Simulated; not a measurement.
**Single-point calculation of CHOSi$_{2}$**

The run: single-point calculation of CHOSi$_{2}$, multiplicity 2. Method and program: UKS PBE-D4/def2-TZVPP.

The geometry is a minimum found at another level. The geometry comes from this level: PBE0-D4/def2-TZVP.

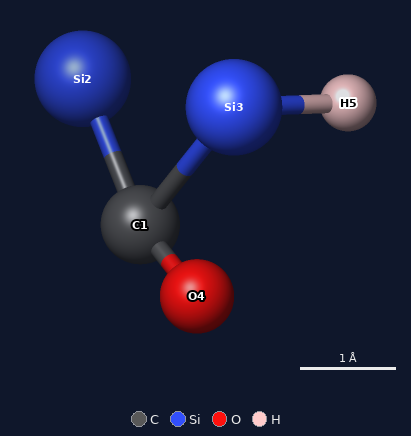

The structure (ball-and-stick view, seen at a tilt; atoms are numbered from 1 in the order of the input).

Input
```yaml
crystal:
  periodic: [false, false, false]
  atoms:
    - {symbol: C, position_ang: [0.293406, 0.861668, -0.384925]}
    - {symbol: Si, position_ang: [0.409342, -0.249896, -1.739929]}
    - {symbol: Si, position_ang: [0.282699, -0.905128, 0.702454]}
    - {symbol: O, position_ang: [0.254885, 1.210986, 0.773926]}
    - {symbol: H, position_ang: [-1.240332, -0.917631, 0.648475]}
basis:
  gaussian: {orbitals: def2-TZVPP}
magnetization: {spin_polarized: true, initial_magnetization: 1}
hamiltonian: {xc: pbe, dispersion: d4}
```

Hardware: 2 threads of Intel Xeon, 31 GiB of memory available, shared host.

Command:
```bash
dft run in.yaml --threads 2 --pin off --events-out ev --progress --plain --max-ram 4352MiB
```

The program's output
```
Functional definition: PBE
  name "PBE"
  cite "Perdew, Burke & Ernzerhof, Phys. Rev. Lett. 77, 3865 (1996) doi:10.1103/PhysRevLett.77.3865"
  parent pbe
  parameter kappa = 0.804
  parameter beta = 0.06672455060314922
  exchange = pbe_x(kappa = kappa, mu = beta*pi^2/3)
  correlation = pbe_c(beta = beta)
966 factors; their error is unknown
mean field evaluation 1: about -18827.9463 eV, gradient 5.5e1 eV
mean field evaluation 2: about -18546.2057 eV, gradient 1.8e2 eV
mean field evaluation 4: about -18829.7682 eV, gradient 5.8e1 eV
mean field evaluation 8: about -18842.7812 eV, gradient 3.9e-1 eV
mean field evaluation 16: about -18842.7478 eV, gradient 2.7e-3 eV
mean field -18842.74784456 eV, -692.4582112145 hartree, gradient 6.3e-5 eV, S^2 0.753638; 1 other end points of the search recorded, 0 dependent functions left out
reference -18842.74787776 eV, -692.4582124346 hartree; 22, 21 occupied and 138, 139 virtual orbitals, 966 factors
Total energy: -18842.90620660 eV, -692.4640309122 hartree
```

Key numbers

| quantity | value |
| --- | --- |
| outcome | converged |
| total energy | −18842.9062 eV |
| mean-field energy | −18842.7479 eV |
| dispersion energy | −0.1583 eV |
| ⟨S²⟩ | 0.754 |
| SCF solution under orbital rotations | stable |
| wall time | 1.8 s (CPU time 3.4 s) |
| peak memory | 0.22 GiB |
